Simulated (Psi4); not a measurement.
# revPBE/aug-cc-pVDZ run of SiH3Cl (chlorosilane)

Aim: the energy change on altering one bond length of SiH3Cl (chlorosilane) at revPBE/aug-cc-pVDZ, from 2 runs. 

The results are computed with Psi4 1.11.

6 further runs of the same task are left out: 4 that didn't finish, 2 set aside as unsound or not needed.

**Measured values to compare with.**

From NIST CCCBDB, for the gas: dipole moment 1.31 D.

How close the calculation comes is told below.

## 1. Starting point

SiH3Cl has 5 atoms, charge 0, and is taken as a singlet. As SMILES, `[SiH3]Cl`. The shape is that of a PBE0-D4/def2-TZVP optimisation.

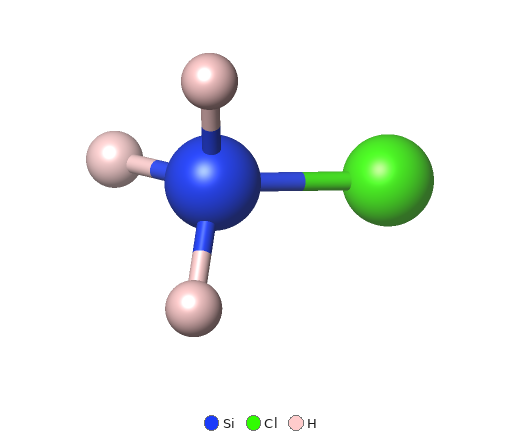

The structure, seen from a chosen angle (silicon blue, chlorine green, hydrogen pink).

## 2. A single-point energy at revPBE/aug-cc-pVDZ

Input file job.inp:

```
memory 1600 mb

molecule geom {
  0 1
  Si
  Cl 1 2.053528
  H 1 1.480811 2 108.52006
  H 1 1.480713 3 110.40053 2 118.82183
  H 1 1.480741 4 110.40279 3 -122.35535
  symmetry c1
  no_reorient
  no_com
}

set {
  basis                aug-cc-pVDZ
  puream               true
  e_convergence        1e-09
  d_convergence        1e-08
  scf_type             pk
  dft_radial_points    99
  dft_spherical_points 590
}

e, wfn = energy("revpbe", return_wfn=True)
oeprop(wfn, "MULLIKEN_CHARGES", "WIBERG_LOWDIN_INDICES", "MAYER_INDICES")
print_variables()
```

The run is started by

```
$ psi4 job.inp job.out -n 1
```

job.out:

```text
[...]
  Running in c1 symmetry.
[...]
  Nuclear repulsion =   86.337215321906783
[...]
  Multiplicity = 1
[...]
  Nalpha       = 17
  Nbeta        = 17
[...]
    Number of basis functions: 81
[...]
   @RKS iter   1:  -751.31865098307094   -1.71984e-01   3.60966e-03 ADIIS/DIIS
[...]
   @RKS iter  10:  -751.38561002952042   -1.70530e-12   7.52446e-10 DIIS
[...]
    Orbital Energies [Eh]
    ---------------------
    Doubly Occupied:
       1A   -100.693630     2A    -65.486656     3A     -9.182498
       4A     -6.998733     5A     -6.991274     6A     -6.991274
       7A     -5.105373     8A     -3.514086     9A     -3.509710
      10A     -3.509710    11A     -0.760942    12A     -0.501580
      13A     -0.358242    14A     -0.345358    15A     -0.345351
      16A     -0.280709    17A     -0.280704
[...]
  @RKS Final Energy:  -751.38561002952042
   => Energetics <=
    Nuclear Repulsion Energy =             86.3372153219067826
    One-Electron Energy =               -1210.0346522851398277
    Two-Electron Energy =                 422.4430498166664165
    DFT Exchange-Correlation Energy =     -50.1312228829537929
    Empirical Dispersion Energy =           0.0000000000000000
    VV10 Nonlocal Energy =                  0.0000000000000000
    Total Energy =                       -751.3856100295204214
[...]
 Multipole Moments:
 ------------------------------------------------------------------------------------
     Multipole            Electronic (a.u.)      Nuclear  (a.u.)        Total (a.u.)
 ------------------------------------------------------------------------------------
 L = 1.  Multiply by 2.5417464519 to convert [e a0] to [Debye]
 Dipole X            :          0.0000001           -0.0000018           -0.0000017
 Dipole Y            :         -0.0002441            0.0001725           -0.0000716
 Dipole Z            :          4.7429666           -5.2501854           -0.5072188
 Magnitude           :                                                    0.5072188
[...]
  Mulliken Charges: (a.u.)
   Center  Symbol    Alpha    Beta     Spin     Total
       1    SI     7.16415  7.16415  0.00000 -0.32831
       2    CL     8.67938  8.67938  0.00000 -0.35876
       3     H     0.38552  0.38552  0.00000  0.22896
       4     H     0.38547  0.38547  0.00000  0.22906
       5     H     0.38548  0.38548  0.00000  0.22904
   Total alpha = 17.00000, Total beta = 17.00000, Total charge =  0.00000
  Mayer Bond Indices:
[...]
```

It took 21 s on 1 thread of Intel Xeon Platinum 8259CL at 2.50GHz (Skylake/Cascade Lake), shared host; peak memory 1 GiB.

## 3. The distorted shape: energy and gradient at revPBE/aug-cc-pVDZ

Input file clh3si.in:

```
memory 1600 mb

molecule {
  Si    -0.03296060    -3.31369145     0.10895783
  Cl     3.65257226    -4.31921472     0.79077101
  H     -1.61825185    -4.27159362     2.20655383
  H     -0.83174784    -4.45565295    -2.31745052
  H     -0.36055974     2.82589645    -0.19785433
  units bohr
  symmetry c1
  no_reorient
  no_com
}

set {
  puream               true
  e_convergence        1e-09
  d_convergence        1e-08
  scf_type             pk
  dft_radial_points    99
  dft_spherical_points 590
}

e_tot, wfn = gradient("revpbe/aug-cc-pVDZ", return_wfn=True)
oeprop(wfn, "QUADRUPOLE", "DIPOLE", "MAYER_INDICES", title="REVPBE")
```

The run is started by

```
$ psi4 clh3si.in clh3si.out -n 1
```

clh3si.out:

```text
[...]
  Running in c1 symmetry.
[...]
  Nuclear repulsion =   82.380996186488545
[...]
  Multiplicity = 1
[...]
  Nalpha       = 17
  Nbeta        = 17
[...]
    Number of basis functions: 81
[...]
   @RKS iter   1:  -751.07168220799122   -7.33339e-02   4.85219e-03 DIIS/ADIIS
[...]
   @RKS iter  15:  -751.23978507794197   -1.36424e-12   1.69790e-09 DIIS
[...]
    Orbital Energies [Eh]
    ---------------------
    Doubly Occupied:
       1A   -100.722241     2A    -65.532334     3A     -9.210466
       4A     -7.026657     5A     -7.020008     6A     -7.018761
       7A     -5.146194     8A     -3.554863     9A     -3.552582
      10A     -3.549501    11A     -0.785272    12A     -0.509840
      13A     -0.380782    14A     -0.368534    15A     -0.330168
      16A     -0.303459    17A     -0.217957
[...]
  @RKS Final Energy:  -751.23978507794197
   => Energetics <=
    Nuclear Repulsion Energy =             82.3809961864885452
    One-Electron Energy =               -1201.2003967821067363
    Two-Electron Energy =                 417.5385731372278428
    DFT Exchange-Correlation Energy =     -49.9589576195515974
    Empirical Dispersion Energy =           0.0000000000000000
    VV10 Nonlocal Energy =                  0.0000000000000000
    Total Energy =                       -751.2397850779419741
[...]
  -Total Gradient:
     Atom            X                  Y                   Z
    ------   -----------------  -----------------  -----------------
       1        0.006448110025    -0.025756056314     0.002135796824
       2       -0.013037436151     0.001823107017    -0.002338619272
       3        0.005291600301    -0.001240916571    -0.008495790242
       4        0.002108563773    -0.000478698998     0.009883378424
       5       -0.000811274414     0.025656795028    -0.001185014002
[...]
 Multipole Moments:
 ------------------------------------------------------------------------------------
     Multipole            Electronic (a.u.)      Nuclear  (a.u.)        Total (a.u.)
 ------------------------------------------------------------------------------------
 L = 1.  Multiply by 2.5417464519 to convert [e a0] to [Debye]
 Dipole X            :        -59.0659122           58.8217206           -0.2441916
 Dipole Y            :        124.8480184         -125.7196807           -0.8716623
 Dipole Z            :        -14.6668076           14.6597658           -0.0070418
 Magnitude           :                                                    0.9052482
 L = 2.  Multiply by 1.3450342976 to convert [e a0^2] to [Debye ang]
 Quadrupole XX       :       -251.8048275          230.2575864          -21.5472411
 Quadrupole XY       :        258.3988957         -257.0674587            1.3314370
[...]
```

Wall time 59 s (1 thread of Intel Xeon Platinum 8259CL at 2.50GHz (Skylake/Cascade Lake), shared host); peak memory 1 GiB.

## 4. Outcome

Level: revPBE/aug-cc-pVDZ.

| quantity | value |
| --- | --- |
| first shape: total energy | -751.38561 Eh |
| first shape: dipole moment | 1.29 D |
| first shape: HOMO energy | -7.64 eV |
| first shape: LUMO energy | -1.12 eV |
| first shape: HOMO–LUMO gap | 6.52 eV |
| distorted shape: total energy | -751.23979 Eh |
| distorted shape: dipole moment | 2.30 D |
| distorted shape: HOMO energy | -5.93 eV |
| distorted shape: LUMO energy | -4.63 eV |
| distorted shape: HOMO–LUMO gap | 1.30 eV |
| distorted shape: largest force on an atom | 1.370 eV/Å |
| energy change with the Si1–H5 bond stretched from 1.481 to 3.258 Å | 3.968 eV |

One bond (distorted shape) is far stretched, which a spin-restricted single reference describes badly; a broken-symmetry solution may lie lower. With the Si1–H5 bond stretched from 1.481 to 3.258 Å the energy rises by 3.97 eV (383 kJ/mol). The first shape isn't relaxed at this level, so the change isn't measured from a minimum. A restricted reference can't describe the breaking bond well at this length. The measured dipole moment is 1.31 D (NIST CCCBDB); the computed value is 0.02 D (1.6 %) too low.
